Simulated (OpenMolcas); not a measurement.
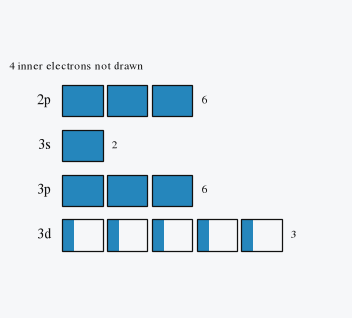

Figure 1. The outer shells of the leading configuration of the lowest level: a box for each of the 2l + 1 orbitals, shaded by the share of the shell that is filled, with the electron count at the right.

## Run report: V²⁺, multiconfigurational calculation

System: V²⁺, among 4 point charges of −0.75 e at 1.75 Å, tetrahedron (Td), whose field is part of the energies.
Method: state-averaged SS-CASPT2, IPEA shift 0.25, imaginary shift 0.1 hartree, closed shells 3s 3p correlated, active space 3 electrons in the shell 3d, basis ANO-RCC-VDZP, DKH2 scalar Hamiltonian, spin-orbit coupling by RASSI with atomic mean-field integrals (OpenMolcas).

### Summary

- outcome: converged; degenerate states are split by up to 465 cm⁻¹
- energy of the lowest spin-free term: −949.48910 hartree
- energy of the lowest spin-orbit level: −949.48986 hartree
- CASPT2 correlation energy: −0.2416 hartree
- largest spread among components of a term: 464.9 cm⁻¹
- lowest reference weight: 0.931
- hardware: 1 thread of Arm Neoverse V1, 24 GiB of memory available, shared host
- wall time: 5.2 s

### Notes

The components of ⁴T1, which symmetry makes degenerate, are split by 465 cm⁻¹ in CASPT2, and those of 8 more by over 50 cm⁻¹. This is an artefact; the levels of such states rest on averages and are uncertain by about as much. To bear in mind: point charges lack covalency, field too small at true ligand charges.

### The input
```
&GATEWAY
Coord
1

V 0.0 0.0 0.0
Basis=ANO-RCC-VDZP
Group=NoSym
NoMove
AngMom=0.0 0.0 0.0
AMFI
XField
4 Angstrom 0
1.010363 1.010363 1.010363 -0.750000
1.010363 -1.010363 -1.010363 -0.750000
-1.010363 1.010363 -1.010363 -0.750000
-1.010363 -1.010363 1.010363 -0.750000
&SEWARD
&RASSCF
FileOrb=start.orb
Symmetry=1
Spin=4
nActEl=3 0 0
Inactive=9
Ras2=5
CIRoot=10 10 1
SDav=10
CIMx=300
Iter=120 100
PrWF=0.3
OrbListing=Nothing
MaxOrb=0
>>> COPY $Project.JobIph JOB001
&RASSCF
FileOrb=start.orb
Symmetry=1
Spin=2
nActEl=3 0 0
Inactive=9
Ras2=5
CIRoot=40 40 1
SDav=40
CIMx=300
Iter=120 100
PrWF=0.3
OrbListing=Nothing
MaxOrb=0
>>> COPY $Project.JobIph JOB002
&RASSI
NrOfJobIphs=2 10 40
1 2 3 4 5 6 7 8 9 10
1 2 3 4 5 6 7 8 9 10 11 12 13 14 15 16 17 18 19 20 21 22 23 24 25 26 27
28 29 30 31 32 33 34 35 36 37 38 39 40
IphNames
JOB001
JOB002
EJob
SpinOrbit
DIPRint=1.0
SOCoupling=1000.0
Subsets=2
Property=9
'ANGMOM' 1 'ANGMOM' 2 'ANGMOM' 3 'MLTPL  1' 1 'MLTPL  1' 2 'MLTPL  1' 3
'AMFI' 1 'AMFI' 2 'AMFI' 3
SOProperty=3
'ANGMOM' 1 'ANGMOM' 2 'ANGMOM' 3
>>> COPY JOB001 $Project.JobIph
&CASPT2
Multistate=10 1 2 3 4 5 6 7 8 9 10
NoMult
Frozen=5
IPEA=0.25
Imaginary=0.1
MaxIter=60
WThr=0.0 0.3 0.05
PrWF=0.5
NoMix
>>> COPY JOB002 $Project.JobIph
&CASPT2
Multistate=40 1 2 3 4 5 6 7 8 9 10 11 12 13 14 15 16 17 18 19 20 21 22
23 24 25 26 27 28 29 30 31 32 33 34 35 36 37 38 39 40
NoMult
Frozen=5
IPEA=0.25
Imaginary=0.1
MaxIter=60
WThr=0.0 0.3 0.05
PrWF=0.5
NoMix
```

The file start.orb holds starting orbitals from an earlier step. A driver script formed the levels outside the program, from RASSI's spin-orbit matrix and the CASPT2 energies (for multi-state variants, the effective Hamiltonian), averaged over the components of each term or state. The log and the time are those of the CASPT2 step.

Command:
```bash
OMP_NUM_THREADS=1 MOLCAS_MEM=1689 MOLCAS_PROJECT=a pymolcas a.inp > a.log  # once for each step of the input, in one work folder
```

### The program's output (extracts)
```
--- CASPT2 ---
Orbital specifications:
      -----------------------

      Symmetry species                           1
                                                 a
      Frozen orbitals                            5
      Inactive orbitals                          4
      Active orbitals                            5
      Secondary orbitals                        20
      Deleted orbitals                           0
      Number of basis functions                 34
Type of calculation                        SS-CASPT2
      Fock operator                              state-specific
      IPEA shift                                 0.25
      Real shift                                 0.00
      Imaginary shift                            0.10
      The input orbitals will be transformed to quasi-canonical
Reference energy:        -949.2475292401
      E2 (Non-variational):      -0.2409263455
      Shift correction:          -0.0001679072
      E2 (Variational):          -0.2410942527
      Total energy:            -949.4886234928
      Residual norm:              0.0000001239
      Reference weight:           0.95149
      Contributions to the CASPT2 correlation energy
      Active & Virtual Only:         -0.0188646520
      One Inactive Excited:          -0.1020878082
      Two Inactive Excited:          -0.1199738853
Reference energy:        -949.2475292401
      E2 (Non-variational):      -0.2405932022
      Shift correction:          -0.0001597268
      E2 (Variational):          -0.2407529290
      Total energy:            -949.4882821691
      Residual norm:              0.0000001096
      Reference weight:           0.95189
      Contributions to the CASPT2 correlation energy
      Active & Virtual Only:         -0.0186217881
      One Inactive Excited:          -0.1020398356
      Two Inactive Excited:          -0.1199315785
::    CASPT2 Root  1     Total energy:   -949.48862349
::    CASPT2 Root  2     Total energy:   -949.48828217
::    CASPT2 Root  3     Total energy:   -949.49040050
::    CASPT2 Root  4     Total energy:   -949.47944215
::    CASPT2 Root  5     Total energy:   -949.47964338
::    CASPT2 Root  6     Total energy:   -949.47958861
::    CASPT2 Root  7     Total energy:   -949.46798317
::    CASPT2 Root  8     Total energy:   -949.43035466
::    CASPT2 Root  9     Total energy:   -949.43009879
::    CASPT2 Root 10     Total energy:   -949.43029069
--- CASPT2 ---
Orbital specifications:
      -----------------------

      Symmetry species                           1
                                                 a
      Frozen orbitals                            5
      Inactive orbitals                          4
      Active orbitals                            5
      Secondary orbitals                        20
      Deleted orbitals                           0
      Number of basis functions                 34
Type of calculation                        SS-CASPT2
      Fock operator                              state-specific
      IPEA shift                                 0.25
      Real shift                                 0.00
      Imaginary shift                            0.10
      The input orbitals will be transformed to quasi-canonical
Reference energy:        -949.1834237523
      E2 (Non-variational):      -0.2488317992
      Shift correction:          -0.0001803027
      E2 (Variational):          -0.2490121019
      Total energy:            -949.4324358542
      Residual norm:              0.0000003103
      Reference weight:           0.94911
      Contributions to the CASPT2 correlation energy
      Active & Virtual Only:         -0.0225292639
      One Inactive Excited:          -0.1045184742
      Two Inactive Excited:          -0.1217840611
Reference energy:        -949.1834237523
      E2 (Non-variational):      -0.2488388142
      Shift correction:          -0.0001859270
      E2 (Variational):          -0.2490247413
      Total energy:            -949.4324484936
      Residual norm:              0.0000003100
      Reference weight:           0.94907
      Contributions to the CASPT2 correlation energy
      Active & Virtual Only:         -0.0225363568
      One Inactive Excited:          -0.1045181578
      Two Inactive Excited:          -0.1217842996
::    CASPT2 Root  1     Total energy:   -949.43243585
::    CASPT2 Root  2     Total energy:   -949.43244849
::    CASPT2 Root  3     Total energy:   -949.43416781
::    CASPT2 Root  4     Total energy:   -949.43488218
::    CASPT2 Root  5     Total energy:   -949.43483843
::    CASPT2 Root  6     Total energy:   -949.43220170
::    CASPT2 Root  7     Total energy:   -949.43265803
::    CASPT2 Root  8     Total energy:   -949.43247695
::    CASPT2 Root  9     Total energy:   -949.43010630
::    CASPT2 Root 10     Total energy:   -949.41931182
::    CASPT2 Root 11     Total energy:   -949.41928227
::    CASPT2 Root 12     Total energy:   -949.41882923
::    CASPT2 Root 13     Total energy:   -949.41252672
::    CASPT2 Root 14     Total energy:   -949.41251404
::    CASPT2 Root 15     Total energy:   -949.41252458
::    CASPT2 Root 16     Total energy:   -949.40944972
::    CASPT2 Root 17     Total energy:   -949.40937358
::    CASPT2 Root 18     Total energy:   -949.40920187
::    CASPT2 Root 19     Total energy:   -949.40648043
::    CASPT2 Root 20     Total energy:   -949.40624492
::    CASPT2 Root 21     Total energy:   -949.40069881
::    CASPT2 Root 22     Total energy:   -949.40061482
::    CASPT2 Root 23     Total energy:   -949.40065336
::    CASPT2 Root 24     Total energy:   -949.40937747
::    CASPT2 Root 25     Total energy:   -949.40954561
::    CASPT2 Root 26     Total energy:   -949.40692598
::    CASPT2 Root 27     Total energy:   -949.40699613
::    CASPT2 Root 28     Total energy:   -949.40693352
::    CASPT2 Root 29     Total energy:   -949.35804697
::    CASPT2 Root 30     Total energy:   -949.35819912
```

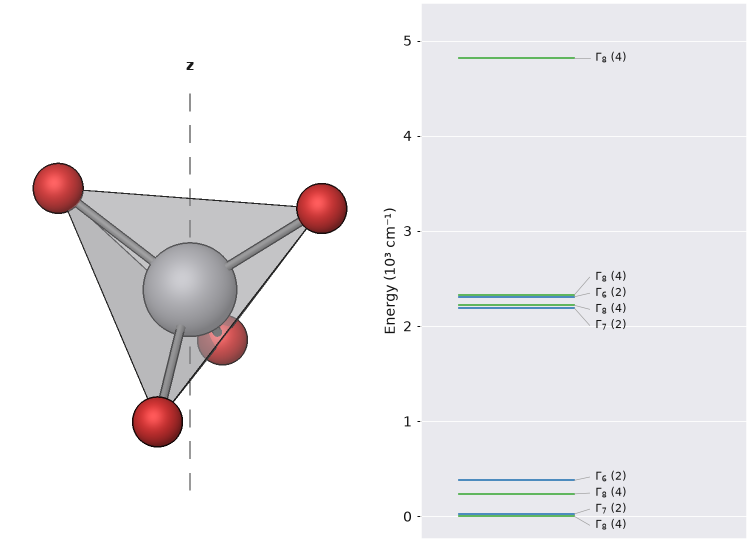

Figure 2. V²⁺ (3d³) among 4 point charges of −0.75 e at 1.75 Å, arranged as: tetrahedron (Td), with its levels. Labels give the representation in O, Td, D4 or D3 as the site allows (double group for half-integer spin) where it could be assigned and, in brackets, the degeneracy; spin-free states, where drawn, share the zero of the spin-orbit levels. The ground level is Γ₈, 4-fold degenerate, 100 % from states of spin multiplicity 4. The next level lies at 25 cm⁻¹ (Γ₇).
